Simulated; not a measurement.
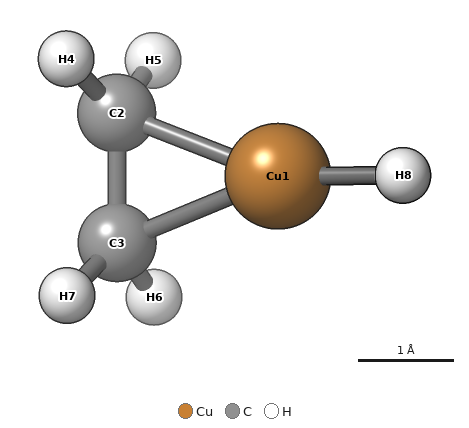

**Figure 1.** The input geometry (ball-and-stick view, seen at a tilt; atoms are numbered from 1 in the order of the input). Sticks mark near contacts.

**Run report: C₂H₅Cu, molecular dynamics**

The run: molecular dynamics of C₂H₅Cu (Cu(C2H4)H). Method and program: RKS BLYP-d3bj/6-31G*.

The geometry comes from this level: r2SCAN-D4/def2-TZVP. Figures and captions count atoms from 1; the log counts them from 0 in places.

Input file:
```yaml
crystal:
  periodic: [false, false, false]
  atoms:
    - {symbol: Cu, position_ang: [-0.003024, 0.004481, -1.315304]}
    - {symbol: C, position_ang: [-0.386184, 0.559494, 0.638581]}
    - {symbol: C, position_ang: [0.387896, -0.562077, 0.632555]}
    - {symbol: H, position_ang: [0.053609, 1.548703, 0.723854]}
    - {symbol: H, position_ang: [-1.467074, 0.499172, 0.723794]}
    - {symbol: H, position_ang: [-0.051302, -1.552035, 0.712865]}
    - {symbol: H, position_ang: [1.469267, -0.502575, 0.712940]}
    - {symbol: H, position_ang: [-0.003177, 0.004837, -2.829286]}
basis:
  gaussian: {orbitals: "6-31G*"}
hamiltonian: {xc: {name: BLYP}, dispersion: d3bj}
md: {timestep: 0.5 fs, n_steps: 15, ensemble: nvt_nose_hoover, temperature: 300, initial_velocities: maxwell_boltzmann, seed: 421}
scf: {omitted_lower_state_checks: [starts]}
```

Hardware: 4 threads of Arm Neoverse V1, 23 GiB of memory available, shared host.

Run as:
```bash
dft run in.yaml --threads 4 --pin off --events-out ev --progress --plain --max-ram 3916MiB
```

What the program printed:
```
Functional definition: BLYP
  name "BLYP"
  cite "Becke, Phys. Rev. A 38, 3098 (1988) doi:10.1103/PhysRevA.38.3098"
  cite "Lee, Yang & Parr, Phys. Rev. B 37, 785 (1988) doi:10.1103/PhysRevB.37.785"
  parameter beta = 0.0042
  parameter a = 0.04918
  parameter b = 0.132
  parameter c = 0.2533
  parameter d = 0.349
  exchange = b88_x(beta = beta)
  correlation = lyp_c(a = a, b = b, c = c, d = d)
these checks for a lower state are left out or cut short: starts
920 factors; their error is unknown
mean field evaluation 1: about -46780.8024 eV, gradient 5.5e1 eV
mean field evaluation 2: about -46764.9452 eV, gradient 1.0e2 eV
mean field evaluation 4: about -46788.3643 eV, gradient 5.8e0 eV
mean field evaluation 8: about -46788.4610 eV, gradient 7.1e-2 eV
mean field evaluation 16: about -46788.4193 eV, gradient 1.7e-4 eV
mean field -46788.41934433 eV, -1719.4426965746 hartree, gradient 6.7e-5 eV, S^2 0.000000; 0 other end points of the search recorded, 0 dependent functions left out
the calculation of the forces begins
reference -46788.41967397 eV, -1719.4427086886 hartree; 23, 23 occupied and 53, 53 virtual orbitals, 920 factors
md step     0: t =     0.00 fs  T =   300.0 K  F+E_penalty+E_count = -46788.70682179 eV  E_kin = 0.232668 eV  conserved = -46788.47415379 eV  (28 SCF iters)
these checks for a lower state are left out or cut short: starts, cluster_reference, orbital_swaps, neighbouring_geometries, increment
920 factors; their error is unknown
mean field -46788.41030426 eV, -1719.4423643581 hartree, gradient 1.1e-5 eV, S^2 0.000000; 0 other end points of the search recorded, 0 dependent functions left out
[... from here on the field's lines of each further geometry are left out, up to the last ...]
md step     1: t =     0.50 fs  T =   288.6 K  F+E_penalty+E_count = -46788.69774599 eV  E_kin = 0.223831 eV  conserved = -46788.47391532 eV  (33 SCF iters)
md step     2: t =     1.00 fs  T =   259.0 K  F+E_penalty+E_count = -46788.67418636 eV  E_kin = 0.200858 eV  conserved = -46788.47332923 eV  (33 SCF iters)
md step     3: t =     1.50 fs  T =   222.6 K  F+E_penalty+E_count = -46788.64527578 eV  E_kin = 0.172644 eV  conserved = -46788.47263373 eV  (33 SCF iters)
md step     4: t =     2.00 fs  T =   192.9 K  F+E_penalty+E_count = -46788.62176794 eV  E_kin = 0.149643 eV  conserved = -46788.47213124 eV  (33 SCF iters)
md step     5: t =     2.50 fs  T =   179.7 K  F+E_penalty+E_count = -46788.61142343 eV  E_kin = 0.139404 eV  conserved = -46788.47203083 eV  (33 SCF iters)
md step     6: t =     3.00 fs  T =   185.1 K  F+E_penalty+E_count = -46788.61583227 eV  E_kin = 0.143522 eV  conserved = -46788.47233071 eV  (34 SCF iters)
md step     7: t =     3.50 fs  T =   203.2 K  F+E_penalty+E_count = -46788.63038240 eV  E_kin = 0.157574 eV  conserved = -46788.47284018 eV  (34 SCF iters)
md step     8: t =     4.00 fs  T =   224.1 K  F+E_penalty+E_count = -46788.64708468 eV  E_kin = 0.173818 eV  conserved = -46788.47331460 eV  (34 SCF iters)
md step     9: t =     4.50 fs  T =   238.3 K  F+E_penalty+E_count = -46788.65830252 eV  E_kin = 0.184782 eV  conserved = -46788.47358706 eV  (34 SCF iters)
md step    10: t =     5.00 fs  T =   239.7 K  F+E_penalty+E_count = -46788.65941514 eV  E_kin = 0.185892 eV  conserved = -46788.47361212 eV  (33 SCF iters)
md step    11: t =     5.50 fs  T =   227.4 K  F+E_penalty+E_count = -46788.64967864 eV  E_kin = 0.176360 eV  conserved = -46788.47343007 eV  (33 SCF iters)
md step    12: t =     6.00 fs  T =   204.7 K  F+E_penalty+E_count = -46788.63172559 eV  E_kin = 0.158749 eV  conserved = -46788.47311172 eV  (34 SCF iters)
md step    13: t =     6.50 fs  T =   177.8 K  F+E_penalty+E_count = -46788.61049001 eV  E_kin = 0.137920 eV  conserved = -46788.47272874 eV  (34 SCF iters)
md step    14: t =     7.00 fs  T =   154.5 K  F+E_penalty+E_count = -46788.59201917 eV  E_kin = 0.119843 eV  conserved = -46788.47235727 eV  (33 SCF iters)
the calculation of the forces begins
reference -46788.29807339 eV, -1719.4382399496 hartree; 23, 23 occupied and 53, 53 virtual orbitals, 920 factors
these checks for a lower state are left out or cut short: starts
920 factors; their error is unknown
mean field -46788.29774370 eV, -1719.4382278339 hartree, gradient 2.2e-5 eV, S^2 0.000000; 0 other end points of the search recorded, 0 dependent functions left out
the calculation of the forces begins
reference -46788.29807339 eV, -1719.4382399496 hartree; 23, 23 occupied and 53, 53 virtual orbitals, 920 factors
md step    15: t =     7.50 fs  T =   142.2 K  F+E_penalty+E_count = -46788.58218338 eV  E_kin = 0.110299 eV  conserved = -46788.47208900 eV  (13 SCF iters)
```

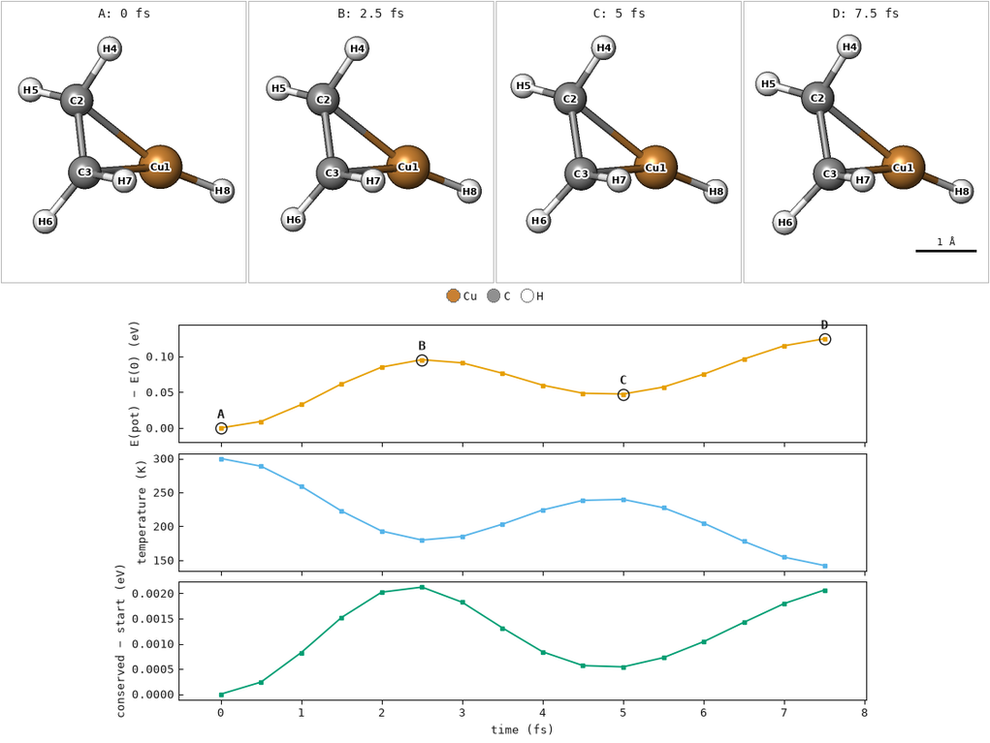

**Figure 2.** Frames of the molecular dynamics (ball-and-stick, seen at a tilt) above the curves, on which the letters mark them. The trajectory kept here has 16 frames over 7.5 fs. The temperature starts at 300 K, ranges from 142 to 300 K and averages 201 K over the second half. The potential energy ends 0.125 eV above its first value. The conserved quantity stays within 0.0021 eV. After an unweighted best fit of the last frame on the first, the root-mean-square displacement is 0.07 Å.

```
Total energy: -46788.58251307 eV, -1719.4486929149 hartree
Atom 0 at     0.001415     0.001350    -1.318103 Å, force    -0.122727     0.137450     1.435179 eV/Å
Atom 1 at    -0.419318     0.589691     0.659716 Å, force     0.283003    -0.997258    -0.909193 eV/Å
Atom 2 at     0.418348    -0.576525     0.604964 Å, force    -3.410048     0.001403    -0.752055 eV/Å
Atom 3 at     0.072935     1.561089     0.821048 Å, force    -0.261773    -0.058287     0.052569 eV/Å
Atom 4 at    -1.558175     0.572264     0.799843 Å, force     1.567297    -0.175400    -0.170746 eV/Å
Atom 5 at    -0.115376    -1.584191     0.721204 Å, force     0.948278     1.084696    -0.061221 eV/Å
Atom 6 at     1.464214    -0.526943     0.806291 Å, force     0.944192     0.037078     0.203781 eV/Å
Atom 7 at    -0.110187    -0.014421    -2.850862 Å, force     0.051779    -0.029683     0.201686 eV/Å
Dipole moment:     0.033365     0.011808     0.694925 e Å
Checks for a lower state left out: starts
```

Trajectory as extended XYZ (Å, eV, eV/Å), 16 frames, from step=0 to step=15:
```
8
Properties=species:S:1:pos:R:3:forces:R:3 step=0 time_fs=0.0 energy=-46788.70682 temperature=300.0
Cu   -0.0030    0.0045   -1.3153    0.0043  -0.0063   1.2431
C    -0.3862    0.5595    0.6386   -0.4754   0.6890  -1.1202
C     0.3879   -0.5621    0.6326    0.4719  -0.6836  -1.1303
H     0.0536    1.5487    0.7239    0.0695   0.3146   0.2521
H    -1.4671    0.4992    0.7238   -0.3189   0.0465   0.2520
H    -0.0513   -1.5520    0.7129   -0.0688  -0.3146   0.2510
H     1.4693   -0.5026    0.7129    0.3184  -0.0473   0.2510
H    -0.0032    0.0048   -2.8293   -0.0012   0.0017   0.0013
8
Properties=species:S:1:pos:R:3:forces:R:3 step=1 time_fs=0.5 energy=-46788.69775 temperature=288.6
Cu   -0.0027    0.0043   -1.3158    0.0002   0.0065   1.2241
C    -0.3904    0.5616    0.6417    0.2501   0.5039  -1.1860
C     0.3892   -0.5645    0.6322    0.7946   0.0043  -1.1403
H     0.0576    1.5479    0.7269    0.0357   0.3040   0.2520
H    -1.4590    0.5051    0.7244   -0.7619   0.0088   0.2913
H    -0.0546   -1.5393    0.7086   -0.1900  -0.7384   0.2926
H     1.4831   -0.5014    0.7175   -0.1306  -0.0874   0.2119
H    -0.0106    0.0038   -2.8341    0.0018  -0.0017   0.0543
8
Properties=species:S:1:pos:R:3:forces:R:3 step=2 time_fs=1.0 energy=-46788.67419 temperature=259.0
Cu   -0.0024    0.0040   -1.3163   -0.0046   0.0189   1.2082
C    -0.3946    0.5638    0.6447    0.9427   0.3395  -1.2433
C     0.3907   -0.5669    0.6316    1.0630   0.6440  -1.1415
H     0.0618    1.5477    0.7305   -0.0084   0.2712   0.2482
H    -1.4527    0.5111    0.7257   -1.1630  -0.0251   0.3243
H    -0.0584   -1.5283    0.7050   -0.2992  -1.1171   0.3271
H     1.4966   -0.5005    0.7226   -0.5358  -0.1265   0.1719
H    -0.0181    0.0027   -2.8388    0.0052  -0.0048   0.1050
8
Properties=species:S:1:pos:R:3:forces:R:3 step=3 time_fs=1.5 energy=-46788.64528 temperature=222.6
Cu   -0.0021    0.0038   -1.3167   -0.0106   0.0306   1.1963
C    -0.3986    0.5660    0.6473    1.5353   0.1940  -1.2884
C     0.3924   -0.5692    0.6307    1.2355   1.1749  -1.1326
H     0.0658    1.5483    0.7347   -0.0603   0.2214   0.2412
H    -1.4492    0.5171    0.7278   -1.4634  -0.0526   0.3470
H    -0.0629   -1.5199    0.7022   -0.3728  -1.3989   0.3513
H     1.5089   -0.4998    0.7281   -0.8728  -0.1617   0.1332
H    -0.0255    0.0016   -2.8433    0.0091  -0.0077   0.1519
8
Properties=species:S:1:pos:R:3:forces:R:3 step=4 time_fs=2.0 energy=-46788.62177 temperature=192.9
Cu   -0.0018    0.0036   -1.3171   -0.0178   0.0417   1.1890
C    -0.4022    0.5683    0.6497    1.9678   0.0636  -1.3176
C     0.3944   -0.5713    0.6297    1.2823   1.5472  -1.1124
H     0.0698    1.5493    0.7395   -0.1168   0.1611   0.2314
H    -1.4492    0.5229    0.7307   -1.6112  -0.0721   0.3557
H    -0.0682   -1.5150    0.7002   -0.3894  -1.5404   0.3622
H     1.5190   -0.4996    0.7339   -1.1282  -0.1907   0.0977
H    -0.0330    0.0005   -2.8474    0.0134  -0.0104   0.1939
8
Properties=species:S:1:pos:R:3:forces:R:3 step=5 time_fs=2.5 energy=-46788.61142 temperature=179.7
Cu   -0.0015    0.0034   -1.3174   -0.0264   0.0521   1.1867
C    -0.4055    0.5706    0.6519    2.2031  -0.0557  -1.3286
C     0.3966   -0.5730    0.6284    1.1884   1.7349  -1.0807
H     0.0735    1.5508    0.7449   -0.1739   0.0967   0.2193
H    -1.4531    0.5285    0.7344   -1.5765  -0.0837   0.3480
H    -0.0745   -1.5137    0.6991   -0.3362  -1.5199   0.3585
H     1.5265   -0.4998    0.7400   -1.2965  -0.2117   0.0667
H    -0.0404   -0.0007   -2.8510    0.0180  -0.0128   0.2303
8
Properties=species:S:1:pos:R:3:forces:R:3 step=6 time_fs=3.0 energy=-46788.61583 temperature=185.1
Cu   -0.0012    0.0032   -1.3177   -0.0362   0.0618   1.1898
C    -0.4083    0.5729    0.6538    2.2386  -0.1673  -1.3212
C     0.3990   -0.5744    0.6269    0.9552   1.7431  -1.0390
H     0.0767    1.5525    0.7507   -0.2281   0.0342   0.2054
H    -1.4607    0.5340    0.7390   -1.3625  -0.0890   0.3231
H    -0.0817   -1.5160    0.6989   -0.2138  -1.3445   0.3401
H     1.5308   -0.5005    0.7462   -1.3760  -0.2235   0.0416
H    -0.0477   -0.0018   -2.8540    0.0227  -0.0149   0.2601
8
Properties=species:S:1:pos:R:3:forces:R:3 step=7 time_fs=3.5 energy=-46788.63038 temperature=203.2
Cu   -0.0009    0.0029   -1.3179   -0.0469   0.0709   1.1984
C    -0.4107    0.5752    0.6554    2.1046  -0.2738  -1.2968
C     0.4017   -0.5755    0.6251    0.5986   1.6045  -0.9903
H     0.0794    1.5542    0.7571   -0.2761  -0.0215   0.1902
H    -1.4716    0.5392    0.7444   -1.0038  -0.0906   0.2828
H    -0.0893   -1.5216    0.6994   -0.0367  -1.0469   0.3090
H     1.5319   -0.5017    0.7525   -1.3673  -0.2256   0.0238
H    -0.0550   -0.0030   -2.8565    0.0275  -0.0169   0.2829
8
Properties=species:S:1:pos:R:3:forces:R:3 step=8 time_fs=4.0 energy=-46788.64708 temperature=224.1
Cu   -0.0006    0.0027   -1.3181   -0.0584   0.0794   1.2126
C    -0.4127    0.5774    0.6567    1.8532  -0.3768  -1.2589
C     0.4044   -0.5762    0.6232    0.1434   1.3679  -0.9388
H     0.0815    1.5559    0.7639   -0.3153  -0.0671   0.1741
H    -1.4849    0.5442    0.7504   -0.5550  -0.0915   0.2302
H    -0.0970   -1.5296    0.7007    0.1716  -0.6753   0.2679
H     1.5297   -0.5035    0.7588   -1.2717  -0.2179   0.0145
H    -0.0622   -0.0043   -2.8583    0.0323  -0.0186   0.2984
8
Properties=species:S:1:pos:R:3:forces:R:3 step=9 time_fs=4.5 energy=-46788.65830 temperature=238.3
Cu   -0.0003    0.0025   -1.3183   -0.0702   0.0875   1.2322
C    -0.4143    0.5796    0.6578    1.5416  -0.4773  -1.2117
C     0.4072   -0.5766    0.6211   -0.3828   1.0840  -0.8893
H     0.0828    1.5575    0.7711   -0.3436  -0.1005   0.1574
H    -1.4996    0.5490    0.7570   -0.0752  -0.0938   0.1697
H    -0.1043   -1.5393    0.7027    0.3855  -0.2791   0.2201
H     1.5244   -0.5058    0.7652   -1.0919  -0.2006   0.0153
H    -0.0694   -0.0056   -2.8593    0.0367  -0.0202   0.3063
8
Properties=species:S:1:pos:R:3:forces:R:3 step=10 time_fs=5.0 energy=-46788.65942 temperature=239.7
Cu    0.0000    0.0023   -1.3183   -0.0818   0.0953   1.2569
C    -0.4155    0.5816    0.6587    1.2195  -0.5756  -1.1592
C     0.4099   -0.5769    0.6188   -0.9529   0.7957  -0.8462
H     0.0832    1.5588    0.7788   -0.3600  -0.1207   0.1404
H    -1.5144    0.5535    0.7640    0.3851  -0.0991   0.1053
H    -0.1107   -1.5497    0.7052    0.5826   0.1004   0.1688
H     1.5165   -0.5086    0.7717   -0.8333  -0.1744   0.0273
H    -0.0765   -0.0069   -2.8596    0.0408  -0.0218   0.3067
8
Properties=species:S:1:pos:R:3:forces:R:3 step=11 time_fs=5.5 energy=-46788.64968 temperature=227.4
Cu    0.0003    0.0021   -1.3184   -0.0928   0.1031   1.2862
C    -0.4166    0.5835    0.6593    0.9227  -0.6714  -1.1049
C     0.4125   -0.5769    0.6164   -1.5408   0.5332  -0.8126
H     0.0829    1.5598    0.7867   -0.3638  -0.1279   0.1233
H    -1.5283    0.5579    0.7713    0.7900  -0.1079   0.0408
H    -0.1157   -1.5598    0.7080    0.7469   0.4344   0.1168
H     1.5067   -0.5118    0.7782   -0.5067  -0.1402   0.0510
H    -0.0834   -0.0083   -2.8592    0.0444  -0.0232   0.2995
8
Properties=species:S:1:pos:R:3:forces:R:3 step=12 time_fs=6.0 energy=-46788.63173 temperature=204.7
Cu    0.0006    0.0019   -1.3184   -0.1027   0.1109   1.3195
C    -0.4174    0.5853    0.6597    0.6728  -0.7637  -1.0513
C     0.4147   -0.5769    0.6138   -2.1182   0.3149  -0.7898
H     0.0816    1.5605    0.7950   -0.3551  -0.1231   0.1061
H    -1.5403    0.5619    0.7786    1.1180  -0.1202  -0.0210
H    -0.1189   -1.5688    0.7112    0.8689   0.7057   0.0663
H     1.4956   -0.5153    0.7848   -0.1311  -0.0998   0.0853
H    -0.0903   -0.0097   -2.8581    0.0474  -0.0247   0.2850
8
Properties=species:S:1:pos:R:3:forces:R:3 step=13 time_fs=6.5 energy=-46788.61049 temperature=177.8
Cu    0.0009    0.0017   -1.3184   -0.1111   0.1192   1.3560
C    -0.4182    0.5869    0.6599    0.4805  -0.8506  -1.0001
C     0.4165   -0.5768    0.6110   -2.6509   0.1507  -0.7760
H     0.0795    1.5610    0.8035   -0.3344  -0.1082   0.0886
H    -1.5496    0.5657    0.7859    1.3587  -0.1359  -0.0779
H    -0.1200   -1.5762    0.7145    0.9438   0.9062   0.0189
H     1.4842   -0.5191    0.7916    0.2637  -0.0552   0.1270
H    -0.0970   -0.0112   -2.8563    0.0496  -0.0262   0.2635
8
Properties=species:S:1:pos:R:3:forces:R:3 step=14 time_fs=7.0 energy=-46788.59202 temperature=154.5
Cu    0.0011    0.0015   -1.3183   -0.1178   0.1280   1.3949
C    -0.4188    0.5884    0.6599    0.3501  -0.9295  -0.9525
C     0.4177   -0.5767    0.6080   -3.0970   0.0454  -0.7661
H     0.0766    1.5611    0.8122   -0.3028  -0.0856   0.0709
H    -1.5557    0.5692    0.7930    1.5086  -0.1544  -0.1283
H    -0.1188   -1.5814    0.7179    0.9702   1.0328  -0.0240
H     1.4735   -0.5230    0.7988    0.6375  -0.0088   0.1696
H    -0.1037   -0.0128   -2.8539    0.0511  -0.0279   0.2355
8
Properties=species:S:1:pos:R:3:forces:R:3 step=15 time_fs=7.5 energy=-46788.58218 temperature=142.2
Cu    0.0014    0.0014   -1.3181   -0.1227   0.1374   1.4352
C    -0.4193    0.5897    0.6597    0.2830  -0.9973  -0.9092
C     0.4183   -0.5765    0.6050   -3.4100   0.0014  -0.7521
H     0.0729    1.5611    0.8210   -0.2618  -0.0583   0.0526
H    -1.5582    0.5723    0.7998    1.5673  -0.1754  -0.1707
H    -0.1154   -1.5842    0.7212    0.9483   1.0847  -0.0612
H     1.4642   -0.5269    0.8063    0.9442   0.0371   0.2038
H    -0.1102   -0.0144   -2.8509    0.0518  -0.0297   0.2017
```

Summary:

```csv
quantity,value
outcome,finished
mean temperature over the second half,201 K
trajectory,"15 steps, 7.5 fs"
ensemble,nvt_nose_hoover
temperature in the input,300 K
time step,0.5 fs
potential energy (last step),−46788.5825 eV
mean-field energy (last step),−46788.2981 eV
dispersion energy (last step),−0.2844 eV
SCF solution under orbital rotations (last step),stable
largest force (length of the vector) (last step),3.492 eV/Å
dipole moment (last step),3.34 D
wall time,15 s (CPU time 52 s)
peak memory,0.31 GiB
```

Notes:

So short a trajectory is not equilibrated. The mean temperature stays far from the 300 K of the thermostat over the second half: the run isn't equilibrated.
